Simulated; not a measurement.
# V_Cl (−1) in a 56-atom cell of Li2ZnCl4 (Fd-3m)

How does the lattice of Li2ZnCl4 (Fd-3m) respond to V_Cl at charge −1, and which states lie at the filling edge? The model is a cell of 56 host atoms with 1 Cl taken out.

Program: an electronic-structure code. Level of theory: plane-wave PAW DFT, PBEsol; relaxation and single points of a defect supercell at fixed charge in a uniform background. Results are calculated unless marked as measured.

## Step 1: Starting point

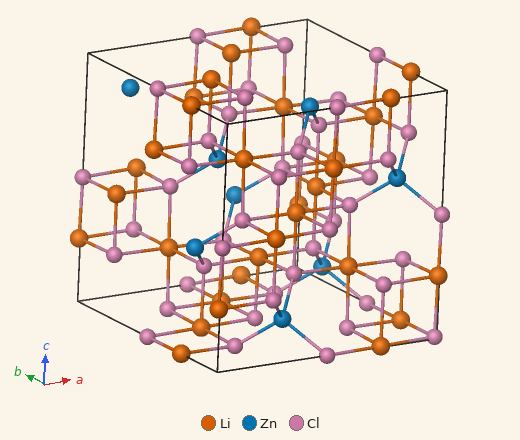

The cell as given, slightly off an axis (lithium orange, zinc blue, chlorine pink). Bonds to atoms that aren't drawn are left out. Some periodic images of atoms are drawn too.

The cell holds 55 atoms: 16 Li, 8 Zn and 31 Cl. Its edges and angles: a = 10.231 Å, b = 10.231 Å, c = 10.231 Å, α = 90.0°, β = 90.0°, γ = 90.0°. It derives from Li2ZnCl4 (space group Fd-3m). Nearest the centre at fractional (0.378, 0.622, 0.622): Zn22 at 2.27 Å, Li12 at 2.52 Å, Li6 at 2.52 Å, Li1 at 2.52 Å, Cl50 at 3.52 Å, Cl55 at 3.52 Å, Cl32 at 3.52 Å, Cl47 at 3.62 Å. The cell carries charge −1.

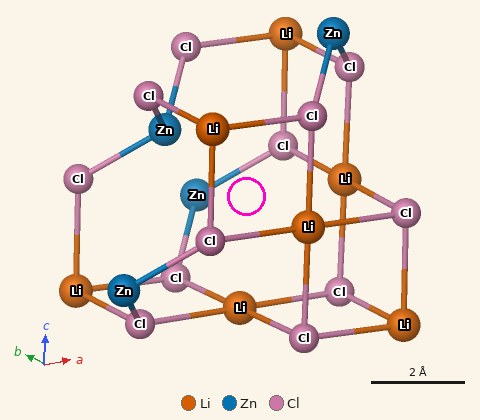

The atoms within 5 Å of the centre. A ring marks the centre wherever it is empty.

Screening for the image-charge correction: ε∞ = 3.24, ε0 = 8.06, computed on the host (DFPT, PBEsol).

The cell's shortest repeat is 10.2 Å.

## Step 2: Geometry, PBEsol

Random displacements of about 0.05 Å break the site symmetry at the start, so that the relaxation can reach a distorted minimum if there is one. Forces are taken at the zone centre alone. The cell holds 1 electron more than the neutral one, with a uniform background that keeps it neutral on the whole.

qm1.relax/input.yaml

```yaml
crystal:
  lattice:
    - [10.2311792, 0.0, 0.0]
    - [0.0, 10.2311792, 0.0]
    - [0.0, 0.0, 10.2311792]
  atoms:
    - { symbol: Li, position: [0.375, 0.375, 0.625] }
    - { symbol: Li, position: [0.375, 0.875, 0.125] }
    - { symbol: Li, position: [0.875, 0.375, 0.125] }
    - { symbol: Li, position: [0.875, 0.875, 0.625] }
    - { symbol: Li, position: [0.375, 0.125, 0.875] }
    - { symbol: Li, position: [0.375, 0.625, 0.375] }
    - { symbol: Li, position: [0.875, 0.125, 0.375] }
    - { symbol: Li, position: [0.875, 0.625, 0.875] }
    - { symbol: Li, position: [0.125, 0.125, 0.625] }
    - { symbol: Li, position: [0.125, 0.625, 0.125] }
    - { symbol: Li, position: [0.625, 0.125, 0.125] }
    - { symbol: Li, position: [0.625, 0.625, 0.625] }
    - { symbol: Li, position: [0.125, 0.375, 0.875] }
    - { symbol: Li, position: [0.125, 0.875, 0.375] }
    - { symbol: Li, position: [0.625, 0.375, 0.375] }
    - { symbol: Li, position: [0.625, 0.875, 0.875] }
    - { symbol: Zn, position: [0.0, 0.0, 0.0] }
    - { symbol: Zn, position: [0.0, 0.5, 0.5] }
    - { symbol: Zn, position: [0.5, 0.0, 0.5] }
    - { symbol: Zn, position: [0.5, 0.5, 0.0] }
    - { symbol: Zn, position: [0.25, 0.25, 0.25] }
    - { symbol: Zn, position: [0.25, 0.75, 0.75] }
    - { symbol: Zn, position: [0.75, 0.25, 0.75] }
    - { symbol: Zn, position: [0.75, 0.75, 0.25] }
    - { symbol: Cl, position: [0.37836869, 0.12163131, 0.12163131] }
    - { symbol: Cl, position: [0.37836869, 0.62163131, 0.62163131] }
    - { symbol: Cl, position: [0.87836869, 0.12163131, 0.62163131] }
    - { symbol: Cl, position: [0.87836869, 0.62163131, 0.12163131] }
    - { symbol: Cl, position: [0.37163131, 0.37163131, 0.87163131] }
    - { symbol: Cl, position: [0.37163131, 0.87163131, 0.37163131] }
    - { symbol: Cl, position: [0.87163131, 0.37163131, 0.37163131] }
    - { symbol: Cl, position: [0.87163131, 0.87163131, 0.87163131] }
    - { symbol: Cl, position: [0.37836869, 0.37836869, 0.37836869] }
    - { symbol: Cl, position: [0.37836869, 0.87836869, 0.87836869] }
    - { symbol: Cl, position: [0.87836869, 0.37836869, 0.87836869] }
    - { symbol: Cl, position: [0.87836869, 0.87836869, 0.37836869] }
    - { symbol: Cl, position: [0.37163131, 0.12836869, 0.62836869] }
    - { symbol: Cl, position: [0.37163131, 0.62836869, 0.12836869] }
    - { symbol: Cl, position: [0.87163131, 0.12836869, 0.12836869] }
    - { symbol: Cl, position: [0.87163131, 0.62836869, 0.62836869] }
    - { symbol: Cl, position: [0.12836869, 0.37163131, 0.62836869] }
    - { symbol: Cl, position: [0.12836869, 0.87163131, 0.12836869] }
    - { symbol: Cl, position: [0.62836869, 0.37163131, 0.12836869] }
    - { symbol: Cl, position: [0.62836869, 0.87163131, 0.62836869] }
    - { symbol: Cl, position: [0.12836869, 0.12836869, 0.87163131] }
    - { symbol: Cl, position: [0.12836869, 0.62836869, 0.37163131] }
    - { symbol: Cl, position: [0.62836869, 0.12836869, 0.37163131] }
    - { symbol: Cl, position: [0.62836869, 0.62836869, 0.87163131] }
    - { symbol: Cl, position: [0.12163131, 0.37836869, 0.12163131] }
    - { symbol: Cl, position: [0.12163131, 0.87836869, 0.62163131] }
    - { symbol: Cl, position: [0.62163131, 0.37836869, 0.62163131] }
    - { symbol: Cl, position: [0.62163131, 0.87836869, 0.12163131] }
    - { symbol: Cl, position: [0.12163131, 0.12163131, 0.37836869] }
    - { symbol: Cl, position: [0.12163131, 0.62163131, 0.87836869] }
    - { symbol: Cl, position: [0.62163131, 0.12163131, 0.87836869] }
    - { symbol: Cl, position: [0.62163131, 0.62163131, 0.37836869] }
  supercell: [1, 1, 1]
  defects: [{ vacancy: 25 }]
total_charge: -1
basis:
  ecutwfc: 420
  xc_grid: 2
hamiltonian:
  xc: pbesol
kpoints:
  mp_grid: { grid: [1, 1, 1] }
scf:
  occupations: { method: fixed }
  max_iter: 80
output:
  forces: true
  charged_corrections: { epsilon: 3.24, static_epsilon: 8.06 }
relax:
  f_tol: 0.02
  max_steps: 80
  random_displacement: { amplitude: 0.05, seed: 1551 }
checkpoint:
  write: "../qm1.relax.run"
  compress: false
  write_wavefunctions: true
  write_every: 100000
```

Started as:

```
> dft run input.yaml --threads 4 --pin off --max-ram 6594MiB --backend cpu --events-out ev --progress --plain --runs-dir out
```

Numbers of over 12 decimals in the logs are rounded to 6 here.

Log:

```text
[... repeated set-up lines and file paths are left out, and long positions are rounded to six places ...]
Engine: dft, aarch64-unknown-linux-gnu
Pseudopotentials: kind: paw
Pseudopotential: Li, paw, valence charge 3, recommended cutoff 420 eV (normal), Li.paw
Pseudopotential: Zn, paw, valence charge 12, recommended cutoff 420 eV (normal), Zn.paw
Pseudopotential: Cl, paw, valence charge 7, recommended cutoff 420 eV (normal), Cl.paw
Functional definition: PBEsol
  exchange = pbesol_x
  correlation = pbesol_c
Crystal: 55 atoms, lattice volume = 1070.969 Å³
Basis set: ecut = 420 eV, 20863 PW (Γ), exchange–correlation on 144×144×144 points (8 copies of the dense FFT grid, shifted against one another)
Bands: 236, of which v1, the nominal top of the filled ones, is band 181 counted from 1 (180 counted from 0)
Symmetry: 1 space group operations
k-points: 1
Non-local potential: Li, projectors of the file, l = 0: 3, l = 1: 2, l = 2: 1
Non-local potential: Zn, projectors of the file, l = 0: 2, l = 1: 2, l = 2: 3, l = 3: 1
Non-local potential: Cl, projectors of the file, l = 0: 2, l = 1: 2, l = 2: 2
PAW form: soft (Blöchl's): semilocal exchange-correlation on the pseudo side does not see the compensation charge
PAW frozen core: Zn, regenerated for the run's functional, and the local potential with it (the file was generated under x = pbe(κ = 0.804, μ = 0.219515), c = pbe(β = 0.066725))
PAW frozen core: Cl, regenerated for the run's functional, and the local potential with it (the file was generated under x = pbe(κ = 0.804, μ = 0.219515), c = pbe(β = 0.066725))
PAW one-centre angular grid: Li, 110 points (default); XC on 64 Gauss nodes
PAW one-centre angular grid: Zn, 590 points (default); XC on 64 Gauss nodes
PAW one-centre angular grid: Cl, 110 points (default); XC on 64 Gauss nodes
Initial density: superposition of atomic densities (neutral atoms scaled as one to the charged cell's electrons: chi_scale 0, normalization atom), corrected by the library's trained network
Initial wavefunctions: pseudopotential atomic-orbital guess
Functional: x = pbesol(κ = 0.804, μ = 0.123457), c = pbesol(β = 0.046)
SCF iter   1: F=—  HF=-62457.012730 eV  |F-HF|=—  |Δ(HF+E_count)|=         —  Δρ=1.30e-2  dr2=5.05e0  ethr=1.77e-3  ⟨swp⟩=5.0  Hψ=756  notcnv=0  defer=53
preconditioner: auto → Resta (q_TF=auto, 2.277 Å⁻¹)  ε∞=3.6  [insulator: Δε(μ)=1.380 eV  Ē_g=12.706 eV  n_scr=202 (ndim 8)  ℏωp=20.6 eV  f_vac=0.024  ε∞_Penn≈3.6]
SCF iter   2: F=—  HF=-62455.889259 eV  |F-HF|=—  |Δ(HF+E_count)|=    1.12e0  Δρ=4.22e-3  dr2=6.13e-1  ethr=1.40e-3  ⟨swp⟩=2.0  Hψ=380  notcnv=0  defer=53
SCF iter   3: F=—  HF=-62455.756683 eV  |F-HF|=—  |Δ(HF+E_count)|=   1.33e-1  Δρ=3.46e-3  dr2=1.38e-1  ethr=1.69e-4  ⟨swp⟩=3.0  Hψ=381  notcnv=0  defer=53
SCF iter   4: F=—  HF=-62455.717594 eV  |F-HF|=—  |Δ(HF+E_count)|=   3.91e-2  Δρ=1.21e-3  dr2=3.23e-2  ethr=3.81e-5  ⟨swp⟩=2.0  Hψ=325  notcnv=0  defer=53
SCF iter   5: F=—  HF=-62455.714100 eV  |F-HF|=—  |Δ(HF+E_count)|=   3.49e-3  Δρ=4.41e-4  dr2=7.04e-3  ethr=8.92e-6  ⟨swp⟩=3.0  Hψ=325  notcnv=0  defer=53
SCF iter   6: F=—  HF=-62455.716387 eV  |F-HF|=—  |Δ(HF+E_count)|=   2.29e-3  Δρ=3.32e-4  dr2=3.29e-3  ethr=1.95e-6  ⟨swp⟩=2.0  Hψ=373  notcnv=0  defer=51
SCF iter   7: F=—  HF=-62455.715762 eV  |F-HF|=—  |Δ(HF+E_count)|=   6.25e-4  Δρ=9.95e-5  dr2=3.20e-4  ethr=9.10e-7  ⟨swp⟩=2.0  Hψ=288  notcnv=0  defer=51
SCF iter   8: F=—  HF=-62455.715739 eV  |F-HF|=—  |Δ(HF+E_count)|=   2.29e-5  Δρ=3.98e-5  dr2=3.48e-5  ethr=8.83e-8  ⟨swp⟩=2.0  Hψ=286  notcnv=0  defer=51
SCF iter   9: F=-62455.715743 eV  HF=-62455.715743 eV  |F-HF|=8.01e-8  |Δ(HF+E_count)|=   3.42e-6  Δρ=1.56e-5  dr2=3.26e-6  ethr=2.76e-9  ⟨swp⟩=4.0  Hψ=682  notcnv=0
SCF 1 converged in 9 iterations: F = -62455.715743 eV  dr2 = 3.26e-6
  greatest PAW one-centre occupation: 1.000 electrons in one spin orbital (limit 2), on the Li atom at site 3 (counted from 0), in its partial waves of l = 0
relax step   1: F+E_penalty+E_count = -62455.71574289 eV  Δ(F+E_penalty+E_count) = +0.000e0 eV  max|allowed force component| = 9.260e-1 eV/Å  Δτ_max = 0.0000 Å  (9 SCF iters, dr2 threshold 1.00e-5 eV, accepted)
[... the SCF cycles and remarks between the steps are left out from here to the last step ...]
relax step   2: F+E_penalty+E_count = -62456.20663824 eV  Δ(F+E_penalty+E_count) = -4.909e-1 eV  max|allowed force component| = 8.221e-1 eV/Å  Δτ_max = 0.1932 Å  (6 SCF iters, dr2 threshold 5.36e-5 eV, accepted)
relax step   3: F+E_penalty+E_count = -62456.60401436 eV  Δ(F+E_penalty+E_count) = -3.974e-1 eV  max|allowed force component| = 6.225e-1 eV/Å  Δτ_max = 0.1947 Å  (6 SCF iters, dr2 threshold 4.22e-5 eV, accepted)
relax step   4: F+E_penalty+E_count = -62456.89315999 eV  Δ(F+E_penalty+E_count) = -2.891e-1 eV  max|allowed force component| = 4.747e-1 eV/Å  Δτ_max = 0.1950 Å  (6 SCF iters, dr2 threshold 1.00e-4 eV, accepted)
relax step   5: F+E_penalty+E_count = -62457.08526969 eV  Δ(F+E_penalty+E_count) = -1.921e-1 eV  max|allowed force component| = 3.239e-1 eV/Å  Δτ_max = 0.1977 Å  (6 SCF iters, dr2 threshold 1.00e-4 eV, accepted)
relax step   6: F+E_penalty+E_count = -62457.18937337 eV  Δ(F+E_penalty+E_count) = -1.041e-1 eV  max|allowed force component| = 1.905e-1 eV/Å  Δτ_max = 0.1949 Å  (6 SCF iters, dr2 threshold 4.88e-5 eV, accepted)
relax step   7: F+E_penalty+E_count = -62457.24303173 eV  Δ(F+E_penalty+E_count) = -5.366e-2 eV  max|allowed force component| = 7.553e-2 eV/Å  Δτ_max = 0.1949 Å  (6 SCF iters, dr2 threshold 1.25e-5 eV, accepted)
relax step   8: F+E_penalty+E_count = -62457.25395533 eV  Δ(F+E_penalty+E_count) = -1.092e-2 eV  max|allowed force component| = 2.178e-2 eV/Å  Δτ_max = 0.1260 Å  (7 SCF iters, dr2 threshold 8.97e-7 eV, accepted)
relax step   9: F+E_penalty+E_count = -62457.25395235 eV  Δ(F+E_penalty+E_count) = +2.987e-6 eV  max|allowed force component| = 2.022e-2 eV/Å  Δτ_max = 0.0226 Å  (7 SCF iters, rejected (line search))
relax step  10: F+E_penalty+E_count = -62457.25395582 eV  Δ(F+E_penalty+E_count) = -4.894e-7 eV  max|allowed force component| = 2.174e-2 eV/Å  Δτ_max = 0.0000 Å  (7 SCF iters, accepted)
relax step  11: F+E_penalty+E_count = -62457.25395174 eV  Δ(F+E_penalty+E_count) = +4.079e-6 eV  max|allowed force component| = 2.021e-2 eV/Å  Δτ_max = 0.0225 Å  (7 SCF iters, rejected (line search))
SCF iter   1: F=—  HF=-62457.255342 eV  |F-HF|=—  |Δ(HF+E_count)|=         —  Δρ=7.97e-4  dr2=4.05e-3  ethr=1.02e-5  ⟨swp⟩=5.0  Hψ=399  notcnv=0  defer=53
SCF iter   2: F=—  HF=-62457.253919 eV  |F-HF|=—  |Δ(HF+E_count)|=   1.42e-3  Δρ=3.46e-4  dr2=5.87e-4  ethr=1.12e-6  ⟨swp⟩=2.0  Hψ=375  notcnv=0  defer=53
SCF iter   3: F=—  HF=-62457.253699 eV  |F-HF|=—  |Δ(HF+E_count)|=   2.20e-4  Δρ=6.93e-5  dr2=3.46e-5  ethr=1.62e-7  ⟨swp⟩=2.0  Hψ=323  notcnv=0  defer=48
SCF iter   4: F=—  HF=-62457.254852 eV  |F-HF|=—  |Δ(HF+E_count)|=   1.15e-3  Δρ=3.60e-5  dr2=9.52e-6  ethr=9.56e-9  ⟨swp⟩=2.0  Hψ=370  notcnv=0  defer=47
SCF iter   5: F=—  HF=-62457.254852 eV  |F-HF|=—  |Δ(HF+E_count)|=   3.06e-7  Δρ=1.46e-5  dr2=2.12e-6  ethr=2.63e-9  ⟨swp⟩=2.0  Hψ=281  notcnv=0  defer=47
SCF iter   6: F=—  HF=-62457.254853 eV  |F-HF|=—  |Δ(HF+E_count)|=   1.23e-7  Δρ=3.76e-6  dr2=1.54e-7  ethr=5.85e-10  ⟨swp⟩=2.0  Hψ=281  notcnv=0  defer=47
SCF iter   7: F=-62457.254853 eV  HF=-62457.254853 eV  |F-HF|=5.44e-9  |Δ(HF+E_count)|=   1.22e-8  Δρ=8.21e-7  dr2=8.01e-9  ethr=2.76e-11  ⟨swp⟩=4.0  Hψ=692  notcnv=0
SCF 12 converged in 7 iterations: F = -62457.254853 eV  dr2 = 8.01e-9
relax step  12: F+E_penalty+E_count = -62457.25485251 eV  Δ(F+E_penalty+E_count) = -8.967e-4 eV  max|allowed force component| = 1.217e-2 eV/Å  Δτ_max = 0.0108 Å  (7 SCF iters, accepted)
NSCF: frozen V_eff on 1 k-points
the band table was solved once a step of the walk had ended and its energy, with any forces and stress, was formed, with the checks that follow a solve (1136 applications of the Hamiltonian). They found nothing against the state; [...]
SCF converged after 7 iterations
Free energy (F): -62457.254853 eV
Harris-Foulkes:  -62457.254853 eV  (|F-HF|=5.44e-9)
Internal energy: -62457.254853 eV  (E = F + TS)
E sigma→0 (E₀):  -62457.254853 eV
Fermi energy:    3.710052 eV
--- Per-component energies (eV) ---
  E_band       = -2131.392015
  E_kinetic    = 6402.900635
  E_local      = -26305.811129  (includes V_loc(G=0)·N_el)
  E_nonlocal   = 5316.696552
  E_hartree    = 10088.523955
  E_xc         = -4545.103991
  E_vxc        = -4409.712147  (∫ρ·V_xc dr)
  E_paw        = -34561.302628  (= ΣΔE_a)
  E_vpaw       = -3312.512910  (= ΣTr[D̂ρ^β])
  E_aug_tail   = 0.000101  (compensation charges beyond the density's cutoff)
  E_ewald      = -18861.968582
  E_core_change = 8.810235  (= ΣΔE_core)
  E_smearing   = -0.000000  (= −TS)
  E_closure    = -0.000000  (closes the sum)
  E_deformation_potential = -10.577321  (in the stress; not in F)
  Σ components = -62457.254853   (vs F -62457.254853, Δ=0.00e0)
--- Forces (eV/Å), atoms counted from 1 ---
  atom   1  Li     0.00208597    -0.00562645    -0.00234567
  atom   2  Li    -0.00073040     0.00177916     0.00023883
  [... 3 atoms left out ...]
  atom   6  Li     0.00305534    -0.00423658    -0.01216917
  [... 5 atoms left out ...]
  atom  12  Li     0.00132313    -0.00161510    -0.00093118
  [... 9 atoms left out ...]
  atom  22  Zn     0.00341421    -0.00306451     0.00077146
  [... 5 atoms left out ...]
  atom  28  Cl     0.00243403     0.00137938     0.00081208
  [... 3 atoms left out ...]
  atom  32  Cl    -0.00164246     0.00092743     0.00168192
  [... 10 atoms left out ...]
  atom  43  Cl     0.00145306    -0.00142170    -0.00043546
  [... 3 atoms left out ...]
  atom  47  Cl    -0.00049258    -0.00131964    -0.00034758
  [... 2 atoms left out ...]
  atom  50  Cl    -0.00196998     0.00148638     0.00150915
  [... 4 atoms left out ...]
  atom  55  Cl    -0.00066946     0.00198790     0.00156627
  max |Σ_I F_I| component: 3.52e-5 eV/Å
--- Charged-cell corrections in eV (Makov–Payne, q = -1.000 e, ε = 8.060) ---
  F (periodic)     = -62457.254853  (uncorrected; the corrections below are reported, never added to it)
  E_corr1          = +0.247723  (monopole, q²α_M/2εL)
  F Makov-Payne    = -62457.007130  (F + E_corr1; no measured alignment; for a localised charge, not one spread in a band: unchecked)
  no potential alignment in this run, which stands beside a crystal: run the host's input off dft write-host-input, and read the two finished runs by dft place-levels (neither reads a slab, a wire or a sheet, whose cell leaves a vacuum)
--- Band table (eV) ---
  k-point 0: bands = ["-41.0732", "-41.0714", "-41.0707", "-41.0702", [... 228 left out ...] "11.7171", "11.7655", "11.8225", "11.8236"]
--- Relaxed structure (12 steps of the walk, 10 accepted, 0 SCFs on fresh bases) ---
  F+E_penalty+E_count = -62457.25485251 eV   max|allowed force component| = 1.217e-2 eV/Å
  atoms:
    - { symbol: Li, position: [0.372560, 0.374518, 0.628055] }
    - { symbol: Li, position: [0.371558, 0.874653, 0.109376] }
    [... 3 atoms left out ...]
    - { symbol: Li, position: [0.372339, 0.628704, 0.375224] }
    [... 5 atoms left out ...]
    - { symbol: Li, position: [0.627180, 0.628274, 0.627820] }
    [... 9 atoms left out ...]
    - { symbol: Zn, position: [0.324190, 0.676676, 0.675574] }
    [... 5 atoms left out ...]
    - { symbol: Cl, position: [0.371404, 0.372581, 0.872142] }
    [... 3 atoms left out ...]
    - { symbol: Cl, position: [0.375809, 0.384450, 0.384078] }
    [... 10 atoms left out ...]
    - { symbol: Cl, position: [0.628359, 0.872511, 0.629036] }
    [... 3 atoms left out ...]
    - { symbol: Cl, position: [0.628320, 0.629399, 0.872124] }
    [... 2 atoms left out ...]
    - { symbol: Cl, position: [0.616545, 0.384407, 0.624672] }
    [... 4 atoms left out ...]
    - { symbol: Cl, position: [0.616503, 0.625081, 0.384066] }
```

It took 54 s on 4 threads of Arm Neoverse V2, shared host; peak memory 1.1 GiB; 3.4 min of CPU time.

Relaxation path:

```
step  energy less that of the first step (eV)  largest force component (eV/Å)
   1                                   0.0000                          0.9260
   2                                  -0.4909                          0.8221
   3                                  -0.8883                          0.6225
   4                                  -1.1774                          0.4747
   5                                  -1.3695                          0.3239
   6                                  -1.4736                          0.1905
   7                                  -1.5273                          0.0755
   8                                  -1.5382                          0.0218
   9                                  -1.5382                          0.0202
  10                                  -1.5382                          0.0217
  11                                  -1.5382                          0.0202
  12                                  -1.5391                          0.0122
```

Relaxation steps 9, 11 were tried and not accepted.

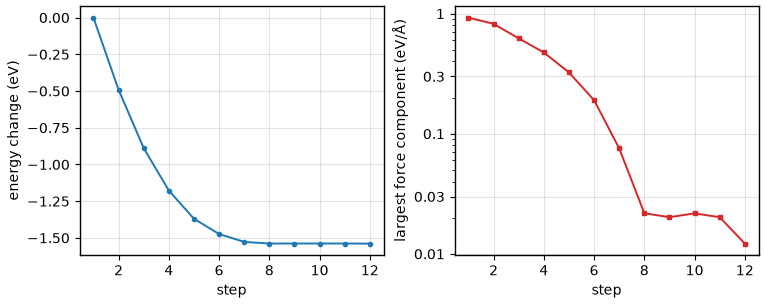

Energy and largest force along the relaxation.

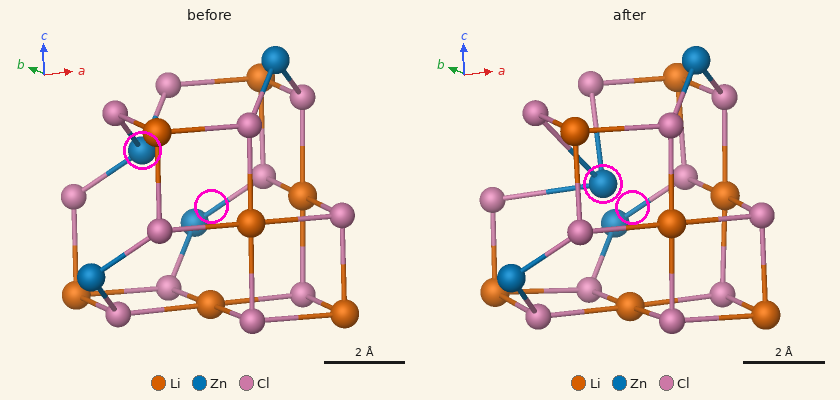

Before and after: the atoms that start within 5 Å of the centre. Zn22, which moves most, is ringed if it is among them. A ring with no atom in it marks the empty centre.

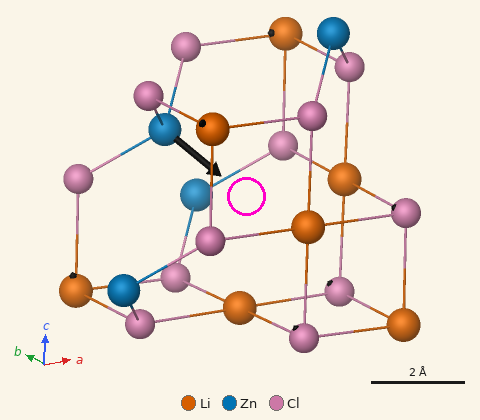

Displacements in the relaxation from the typed sites near the centre, scaled, the mean shift taken out; the longest in the cell stands for 1.31 Å. A ring marks the centre wherever it is empty.

The atoms that moved most (Å, from the sites as typed, ahead of the random displacement, the mean shift of all atoms taken out):

```
atom      dx      dy      dz  length
Zn22   0.755  -0.755  -0.763   1.312
 Li4   0.162  -0.006   0.043   0.168
Li10   0.009   0.039  -0.162   0.167
 Li2  -0.040  -0.008  -0.161   0.166
 Li5  -0.041  -0.160  -0.004   0.165
 Li9   0.008  -0.160   0.038   0.165
 Li8   0.158   0.039  -0.002   0.162
Li16  -0.131   0.018   0.018   0.134
```

The largest force component ends at 0.0122 eV/Å, within the tolerance of 0.02 eV/Å. The energy fell by 1.54 eV, counted from the randomly displaced start.

The atoms nearest to the centre after the run:

```
atom  distance (Å)
Zn22         0.964
 Li6         2.523
 Li1         2.530
Li12         2.547
Cl32         3.435
Cl50         3.439
Cl55         3.442
Cl40         3.612
Cl28         3.615
Cl45         3.615
Cl47         3.621
Cl29         3.622
Cl43         3.624
```

(Part 1 of 2 ends here.)

[Logs are printed without paths, hosts, clocks, repeated set-up lines and the standing remarks that a program may print on its own settings, such as how far it seeks lower states.]

[Hosts, paths, dates, database ids (printed as entryN), source tags and the programs' standing remarks are cut or masked in the printed files.]

[A defect's name tells the site on which it was built; relaxed atoms can leave that site.]

[For some hosts the program warned that the k-mesh of the response run may be too coarse for force constants and the static dielectric constant; such warnings are not shown here.]
